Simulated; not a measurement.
# Cd_S in CdS (F-43m), charge −1

One charge state (−1) of a antisite in CdS (F-43m), run in a cell of 54 host atoms with 1 S taken out and 1 Cd put in.

Main program and level: unnamed code; plane-wave PAW DFT, r2SCAN; relaxation and single points of a defect supercell at fixed charge in a uniform background.

## Step 1: Starting point

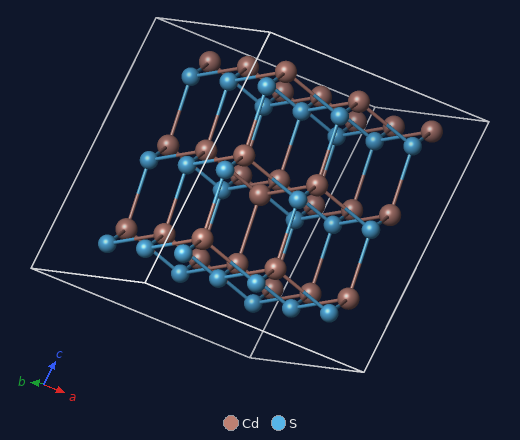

Start, viewed from a free direction; cadmium pink, sulfur blue.

The cell holds 54 atoms: 28 Cd and 26 S. Its edges and angles: a = 12.471 Å, b = 12.471 Å, c = 12.471 Å, α = 60.0°, β = 60.0°, γ = 60.0°. It derives from CdS (space group F-43m). Nearest the centre at fractional (0.250, 0.583, 0.583): Cd10 at 0.00 Å, Cd35 at 2.55 Å, Cd17 at 2.55 Å, Cd29 at 2.55 Å, Cd33 at 2.55 Å, S12 at 4.16 Å, S16 at 4.16 Å, S26 at 4.16 Å. The cell carries charge −1.

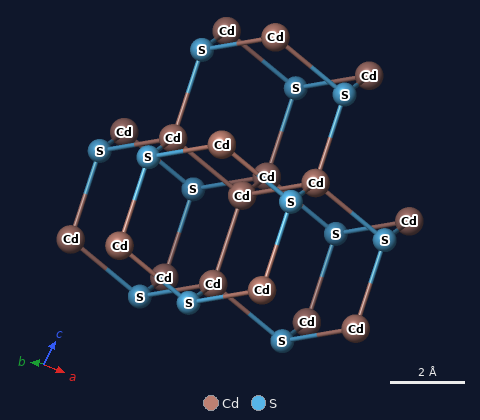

The atoms within 5 Å of the centre.

Screening for the image-charge correction: ε∞ = 6.49, ε0 = 10.34, computed on the host (DFPT, PBEsol, on the r2SCAN cell), and a cell off the functional's own equilibrium shifts the ionic part.

The cell's shortest repeat is 12.5 Å.

The total moment is held at 1 μB.

## Step 2: Relaxing the atoms, r2SCAN

Random displacements of about 0.05 Å break the site symmetry at the start, so that the relaxation can reach a distorted minimum if there is one. Forces are taken at one point at (¼, ¼, ¼). The cell holds 1 electron more than the neutral one, with a uniform background that keeps it neutral on the whole. The electron count is odd, so at least one spin is unpaired; this run locks the moment at 1 μB.

qm1_M1.relax/input.yaml reads:

```yaml
crystal:
  lattice:
    - [0.0, 8.81802968, 8.81802968]
    - [8.81802968, 0.0, 8.81802968]
    - [8.81802968, 8.81802968, 0.0]
  atoms:
    - { symbol: Cd, position: [0.0, 0.0, 0.0] }
    - { symbol: S, position: [0.25, 0.25, 0.25] }
    - { symbol: Cd, position: [0.0, 0.0, 0.33333333] }
    - { symbol: S, position: [0.25, 0.25, 0.58333333] }
    - { symbol: Cd, position: [0.0, 0.0, 0.66666667] }
    - { symbol: S, position: [0.25, 0.25, 0.91666667] }
    - { symbol: Cd, position: [0.0, 0.33333333, 0.0] }
    - { symbol: S, position: [0.25, 0.58333333, 0.25] }
    - { symbol: Cd, position: [0.0, 0.33333333, 0.33333333] }
    - { symbol: Cd, position: [0.25, 0.58333333, 0.58333333] }
    - { symbol: Cd, position: [0.0, 0.33333333, 0.66666667] }
    - { symbol: S, position: [0.25, 0.58333333, 0.91666667] }
    - { symbol: Cd, position: [0.0, 0.66666667, 0.0] }
    - { symbol: S, position: [0.25, 0.91666667, 0.25] }
    - { symbol: Cd, position: [0.0, 0.66666667, 0.33333333] }
    - { symbol: S, position: [0.25, 0.91666667, 0.58333333] }
    - { symbol: Cd, position: [0.0, 0.66666667, 0.66666667] }
    - { symbol: S, position: [0.25, 0.91666667, 0.91666667] }
    - { symbol: Cd, position: [0.33333333, 0.0, 0.0] }
    - { symbol: S, position: [0.58333333, 0.25, 0.25] }
    - { symbol: Cd, position: [0.33333333, 0.0, 0.33333333] }
    - { symbol: S, position: [0.58333333, 0.25, 0.58333333] }
    - { symbol: Cd, position: [0.33333333, 0.0, 0.66666667] }
    - { symbol: S, position: [0.58333333, 0.25, 0.91666667] }
    - { symbol: Cd, position: [0.33333333, 0.33333333, 0.0] }
    - { symbol: S, position: [0.58333333, 0.58333333, 0.25] }
    - { symbol: Cd, position: [0.33333333, 0.33333333, 0.33333333] }
    - { symbol: S, position: [0.58333333, 0.58333333, 0.58333333] }
    - { symbol: Cd, position: [0.33333333, 0.33333333, 0.66666667] }
    - { symbol: S, position: [0.58333333, 0.58333333, 0.91666667] }
    - { symbol: Cd, position: [0.33333333, 0.66666667, 0.0] }
    - { symbol: S, position: [0.58333333, 0.91666667, 0.25] }
    - { symbol: Cd, position: [0.33333333, 0.66666667, 0.33333333] }
    - { symbol: S, position: [0.58333333, 0.91666667, 0.58333333] }
    - { symbol: Cd, position: [0.33333333, 0.66666667, 0.66666667] }
    - { symbol: S, position: [0.58333333, 0.91666667, 0.91666667] }
    - { symbol: Cd, position: [0.66666667, 0.0, 0.0] }
    - { symbol: S, position: [0.91666667, 0.25, 0.25] }
    - { symbol: Cd, position: [0.66666667, 0.0, 0.33333333] }
    - { symbol: S, position: [0.91666667, 0.25, 0.58333333] }
    - { symbol: Cd, position: [0.66666667, 0.0, 0.66666667] }
    - { symbol: S, position: [0.91666667, 0.25, 0.91666667] }
    - { symbol: Cd, position: [0.66666667, 0.33333333, 0.0] }
    - { symbol: S, position: [0.91666667, 0.58333333, 0.25] }
    - { symbol: Cd, position: [0.66666667, 0.33333333, 0.33333333] }
    - { symbol: S, position: [0.91666667, 0.58333333, 0.58333333] }
    - { symbol: Cd, position: [0.66666667, 0.33333333, 0.66666667] }
    - { symbol: S, position: [0.91666667, 0.58333333, 0.91666667] }
    - { symbol: Cd, position: [0.66666667, 0.66666667, 0.0] }
    - { symbol: S, position: [0.91666667, 0.91666667, 0.25] }
    - { symbol: Cd, position: [0.66666667, 0.66666667, 0.33333333] }
    - { symbol: S, position: [0.91666667, 0.91666667, 0.58333333] }
    - { symbol: Cd, position: [0.66666667, 0.66666667, 0.66666667] }
    - { symbol: S, position: [0.91666667, 0.91666667, 0.91666667] }
  host:
    repeats: [3, 3, 3]
    atoms:
      - { symbol: Cd, position: [0.0, 0.0, 0.0] }
      - { symbol: S, position: [0.75, 0.75, 0.75] }
total_charge: -1
basis:
  ecutwfc: 500
  xc_grid: 2
hamiltonian:
  xc: r2scan
  pseudopotentials: { kind: paw, paw: { folder: soft_1 } }
kpoints:
  mp_grid: { grid: [1, 1, 1], shift: [0.25, 0.25, 0.25] }
magnetization:
  spin_polarized: true
  initial_magnetization: 1
  spin_locking: { lock_magnetization: hard }
scf:
  occupations: { method: fixed }
  max_iter: 60
output:
  forces: true
  charged_corrections:
    epsilon: 6.49
    static_epsilon: 10.34
    defect_position: [0.25, 0.583333, 0.583333]
relax:
  f_tol: 0.02
  max_steps: 80
  random_displacement: { amplitude: 0.05, seed: 1304 }
checkpoint:
  write: "../qm1_M1.relax.run"
  compress: false
  write_wavefunctions: true
  write_every: 100000
```

Command:

```sh
$ dft run input.yaml --threads 32 --pin off --max-ram 56524MiB --backend cuda --events-out ev --progress --plain --runs-dir out --max-vram 78GiB
```

Log:

```text
Warning: This run holds its total moment fixed (magnetization.spin_locking.lock_magnetization: hard) and mixes its density by anderson or broyden (scf.mixing.algorithm, typed or taken by auto). Slabs  [...]
Engine: dft, aarch64-unknown-linux-gnu
[...]
Pseudopotential: Cd, paw, valence charge 20, recommended cutoff 500 eV (meta_gga), soft_1/Cd.paw
Pseudopotential: S, paw, valence charge 6, recommended cutoff 500 eV (meta_gga), soft_1/S.paw
Functional definition: r2SCAN
[...]
Crystal: 54 atoms, lattice volume = 1371.338 Å³
Basis set: ecut = 500 eV, 34717 PW (Γ), exchange–correlation on 192×192×192 points (8 copies of the dense FFT grid, shifted against one another)
Bands: 431, of which v1, the nominal top of the filled ones, is band 359 counted from 1 (358 counted from 0)
[...]
SCF 1 converged in 15 iterations: F = -255089.912241 eV  dr2 = 3.44e-6
[...]
relax step   1: F+E_penalty+E_count = -255089.91224080 eV  Δ(F+E_penalty+E_count) = +0.000e0 eV  max|allowed force component| = 1.199e0 eV/Å  Δτ_max = 0.0000 Å  (15 SCF iters, dr2 threshold 1.00e-5 eV [...]
[... the SCF cycles and remarks between the steps are left out from here to the last step ...]
relax step   9: F+E_penalty+E_count = -255091.10735382 eV  Δ(F+E_penalty+E_count) = -1.602e-2 eV  max|allowed force component| = 4.037e-1 eV/Å  Δτ_max = 0.1996 Å  (7 SCF iters, dr2 threshold 1.00e-4 e [...]
relax step  11: F+E_penalty+E_count = -255091.15949420 eV  Δ(F+E_penalty+E_count) = -1.244e-2 eV  max|allowed force component| = 5.973e-2 eV/Å  Δτ_max = 0.0871 Å  (12 SCF iters, accepted)
[...]
relax step  19: F+E_penalty+E_count = -255091.17743467 eV  Δ(F+E_penalty+E_count) = +9.226e-4 eV  max|allowed force component| = 7.476e-2 eV/Å  Δτ_max = 0.0362 Å  (10 SCF iters, rejected (line search) [...]
[...]
SCF converged after 2 iterations
[...]
--- Relaxed structure (20 steps of the walk, 18 accepted, 0 SCFs on fresh bases) ---
[...]
```

Run time: 28 s. Hardware: 1 × NVIDIA GB200 with 32 threads of Arm Neoverse V2, shared host; peak memory 3.3 GiB.

Step by step:

```
step  energy less that of the first step (eV)  largest force component (eV/Å)
   1                                   0.0000                          1.1986
   2                                  -0.9743                          0.2581
   3                                  -1.0464                          0.3139
   4                                  -1.0809                          0.0518
   5                                  -1.0859                          0.0269
   6                                  -1.1024                          0.1086
   7                                  -1.1440                          0.2010
   8                                  -1.1791                          0.3659
   9                                  -1.1951                          0.4037
  10                                  -1.2348                          0.0762
  11                                  -1.2473                          0.0597
  12                                  -1.2447                          0.0871
  13                                  -1.2528                          0.0174
  14                                  -1.2550                          0.0372
  15                                  -1.2575                          0.0504
  16                                  -1.2597                          0.0586
  17                                  -1.2641                          0.0265
  18                                  -1.2661                          0.0210
  19                                  -1.2652                          0.0748
  20                                  -1.2666                          0.0086
```

Relaxation steps 12, 19 were tried and not accepted.

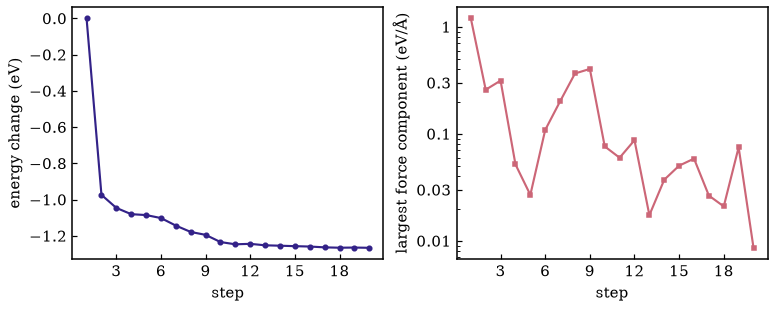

Energy and largest force along the relaxation.

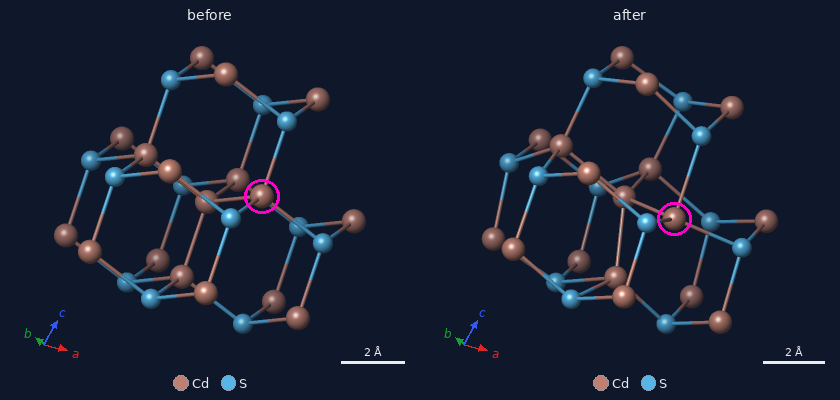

Before and after: the atoms that start within 5 Å of the centre. Cd29, which moves most, is ringed if it is among them.

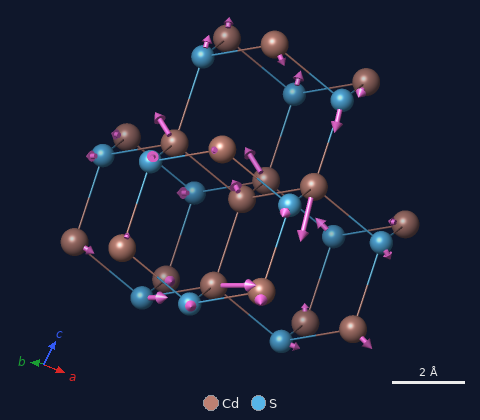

Displacements in the relaxation from the typed sites near the centre, exaggerated, the mean shift taken out; the longest in the cell stands for 0.72 Å.

The atoms that moved most (Å, from the sites as typed, ahead of the random displacement, the mean shift of all atoms taken out):

```
atom      dx      dy      dz  length
Cd29  -0.500  -0.395   0.342   0.723
Cd33  -0.499   0.341  -0.395   0.722
Cd35   0.547  -0.026  -0.026   0.548
Cd17   0.496  -0.023  -0.023   0.498
 S14  -0.262   0.191  -0.204   0.383
  S6  -0.262  -0.204   0.191   0.383
Cd27  -0.245  -0.126  -0.125   0.303
  S2  -0.235  -0.106  -0.105   0.278
```

The largest force component ends at 0.0086 eV/Å, within the tolerance of 0.02 eV/Å. The energy fell by 1.27 eV, counted from the randomly displaced start.

Neighbours of Cd10 at the end:

```
atom  distance (Å)
Cd35         2.662
Cd29         2.729
Cd33         2.730
Cd17         2.733
  S6         3.913
 S14         3.915
 S28         3.971
 S46         4.020
```

## Step 3: Single point

The relaxed structure is kept and the sampling changed to a 2×2×2 shifted mesh. This run also reports how far each state near the gap is spread, and the spin density at the nuclei.

The sampling is now a 2×2×2 shifted mesh.

qm1_M1.point/input.yaml reads:

```yaml
crystal:
  checkpoint: "../qm1_M1.relax.run"
  host: checkpoint
total_charge: -1
basis:
  ecutwfc: 500
  xc_grid: 2
hamiltonian:
  xc: r2scan
  pseudopotentials: { kind: paw, paw: { folder: soft_1 } }
kpoints:
  mp_grid: { grid: [2, 2, 2], shift: [0.5, 0.5, 0.5] }
magnetization:
  spin_polarized: true
  initial_magnetization: 1
  spin_locking: { lock_magnetization: hard }
scf:
  occupations: { method: fermi_dirac, width: 0.01 }
  max_iter: 60
output:
  forces: true
  eigenvalues: true
  charged_corrections:
    epsilon: 6.49
    static_epsilon: 10.34
    defect_position: [0.25, 0.583333, 0.583333]
  eigenstates: { localisation: true }
  populations: true
  efg: {}
checkpoint:
  read: "../qm1_M1.relax.run"
  write: "../qm1_M1.point.run"
  compress: false
  write_wavefunctions: false
  write_every: 100000
```

Log:

```text
[...]
crystal.checkpoint: the structure is that of <dir>, a `relax` run, at its step 20: its result, under r2scan at a charge of -1 e; 54 atoms read, 0 with a starting moment; crystal.structure_sha256 for t [...]
Cd: output.efg is read without spin–orbit coupling, which moves field gradients at and beside such atoms by some per cent and up to a factor of two; PAW files take it under magnetization.noncollinear  [...]
[...]
Crystal: 54 atoms, lattice volume = 1371.338 Å³
Basis set: ecut = 500 eV, 34717 PW (Γ), exchange–correlation on 192×192×192 points (8 copies of the dense FFT grid, shifted against one another)
[...]
k-points: 4 of 8 (time reversal used)
[...]
SCF iter   1: F=—  HF=-255092.560419 eV  |F-HF|=—  |Δ(HF+E_count)|=         —  Δρ=1.23e-3 (↑1.23e-3 ↓8.26e-4)  dr2=2.31e-1  dr2_τ=5.79e-4  dr2_m=4.52e-3  M=1.000 μB ∫|m|=1.059 μB  β_m=1.20  ethr=3.28e [...]
[...]
SCF 1 converged in 14 iterations: F = -255092.543237 eV  dr2 = 6.38e-9
[...]
SCF converged after 14 iterations
[...]
--- Löwdin populations: 54 sites ---
[...]
spilling = 0.008059 (of n_electrons = 717.000000)
[...]
```

Elapsed: 12 s, on 1 × NVIDIA GB200 with 32 threads; peak memory 3.9 GiB.

Under r2SCAN at a 2×2×2 shifted mesh the largest force component on this structure is 0.19 eV/Å, so it isn't at rest in these settings.

States next to the filling edge at the first k-point, on the run's own zero (eigenstates.tsv). The participation number counts the atoms that a state is spread over, of 54; bands count from 0.

```
spin  band  energy (eV)  occupation  participation  largest share on  share
down   352        6.013        1.00           33.8               S14   0.06
down   353        6.025        1.00           32.5               S38   0.06
down   354        6.060        1.00           35.5              Cd10   0.06
down   355        6.304        1.00           34.5               S54   0.04
down   356        6.306        1.00           34.1               S24   0.04
down   357        8.016        1.00           11.7              Cd10   0.19
down   358        8.533        0.00           50.1              Cd10   0.04
down   359        9.177        0.00           12.8              Cd10   0.18
down   360        9.505        0.00           11.0              Cd10   0.20
down   361        9.743        0.00           44.5              Cd39   0.04
down   362        9.895        0.00           33.7              Cd19   0.10
  up   353        6.013        1.00           32.6               S38   0.06
  up   354        6.033        1.00           35.8               S36   0.05
  up   355        6.292        1.00           34.3               S54   0.04
  up   356        6.295        1.00           34.1               S24   0.04
  up   357        7.921        1.00           11.5              Cd10   0.19
  up   358        8.491        1.00           46.5              Cd10   0.05
  up   359        8.961        0.00           12.0              Cd10   0.20
  up   360        9.391        0.00            9.9              Cd10   0.22
  up   361        9.706        0.00           45.6              Cd39   0.04
  up   362        9.861        0.00           32.1              Cd19   0.11
  up   363       10.010        0.00           41.7              Cd45   0.05
```

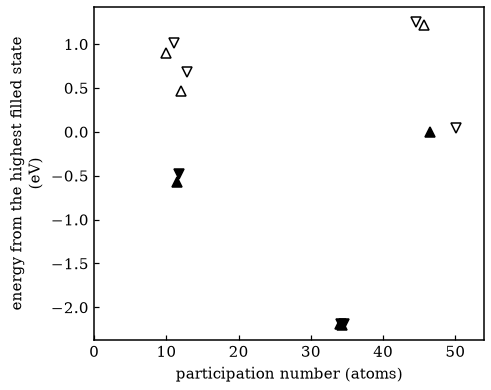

States next to the filling edge at the first k-point: energy against spread. Filled marks are occupied, open marks empty; triangles up and down are the spins.

The largest moments in the atoms' spheres: Cd10 0.04, Cd35 0.03, Cd17 0.02, S28 0.02, S46 0.02, S12 0.02 μB.

Isotropic hyperfine couplings from the contact spin densities (Fermi contact term with core polarisation, no dipolar part), the largest:

```
atom  isotope  distance from the centre (Å)  contact spin density (e/Å³)  A (MHz)
Cd35    111Cd                          2.87                         6.60   -931.8
Cd17    111Cd                          2.89                         5.82   -821.6
Cd19    111Cd                          6.37                         2.99   -422.2
Cd53    111Cd                          6.39                         2.79   -393.6
Cd33    111Cd                          2.51                         2.59   -365.0
Cd29    111Cd                          2.50                         2.58   -364.3
Cd41    111Cd                          6.35                         1.04   -147.3
Cd49    111Cd                          6.36                         1.04   -147.2
Cd51    111Cd                          4.78                        0.948   -133.8
Cd47    111Cd                          4.78                        0.948   -133.8
```

From the caveats of place-levels on the r2SCAN run of this state at a 2×2×2 shifted mesh, each cut to its opening words:

- charge −1 (1 μB): how wide its charge is, is not read beside other atoms or cores, and a band state would take no correction
- charge −1 (1 μB): a band-filling correction moves a carrier to the host's band edge, which changes its energy by -0.573 eV
- charge −1 (1 μB): the host's ions (past the first shell or, of a walk that freed a part, those that it held) aren't shown at rest: they stand up to 0.390 Å off their sites, 1.20 [...]
- charge −1 (1 μB): its moments are held at its close (magnetization.spin_locking), by a field of 0.103 eV a Bohr magneton, and its energy and levels are of the state that this [...]
- charge −1 (1 μB): flagged: stability check not made

## Step 4: Results

| Quantity | Value |
| --- | --- |
| charge | −1 |
| total moment | 1.00 μB, locked in the input |
| energy gained in the first finished relaxation of this state as set up | 1.27 eV, from the randomly displaced start |
| largest displacement from the ideal sites | 0.72 Å |
| neighbours of Cd10 | Cd 2.66, Cd 2.73, Cd 2.73, Cd 2.73, S 3.91, S 3.92, S 3.97 Å |
| move of Cd10 off its site | 0.27 Å |
| states at the filling edge | highest filled above lowest empty |

What this shows: At charge −1 the cell relaxes by 1.27 eV from its start (a figure that depends in part on that start) in its first finished relaxation; after the last one (r2SCAN) atoms stand up to 0.72 Å from the ideal sites. place-levels (r2SCAN) holds charge −1 at 1 μB, and puts (0/−1) at 1.69 eV (with band filling) (no change of the lowest state) and (−1/−2) at 1.54 eV (with band filling) (no change of the lowest state) above the valence top, with a gap of 1.54 eV. The energy fell by 1.267 eV from the randomly displaced start; against the sites as typed, Cd29 ends farthest off, by 0.72 Å, once the mean shift is taken out. Against a neutral run at the same places, place-levels reads the difference in charge as wide (2.23 Å where it is widest against the cell, wide from 1.76 Å); the carrier so read can be that of either run. Under r2SCAN at a 2×2×2 shifted mesh, the highest filled level lies above the lowest empty one, over k-points or spin channels, under a smearing of 0.01 eV. Under r2SCAN at a 2×2×2 shifted mesh, the place-levels run that reads this state adds a band-filling term of -0.57 eV, which it does where it finds carriers beyond a band edge of the host. Under r2SCAN the spin or a carrier reads as spread out; as far as it is, those hyperfine couplings shrink as the cell grows and aren't those of a centre alone. Limits: r2SCAN makes the gap too small and tends to spread out bound carriers; spin–orbit coupling, which can matter with heavy atoms, is left out; force components of up to 0.19 eV/Å remain in a run at the final settings.

[Logs are printed without paths, hosts, clocks, repeated set-up lines and the standing remarks that a program may print on its own settings, such as how far it seeks lower states.]

[Hosts, paths, dates, database ids (printed as entryN), source tags and the programs' standing remarks are cut or masked in the printed files.]

[A defect's name tells the site on which it was built; relaxed atoms can leave that site.]

[For some hosts the program warned that the k-mesh of the response run may be too coarse for force constants and the static dielectric constant; such warnings are not shown here.]
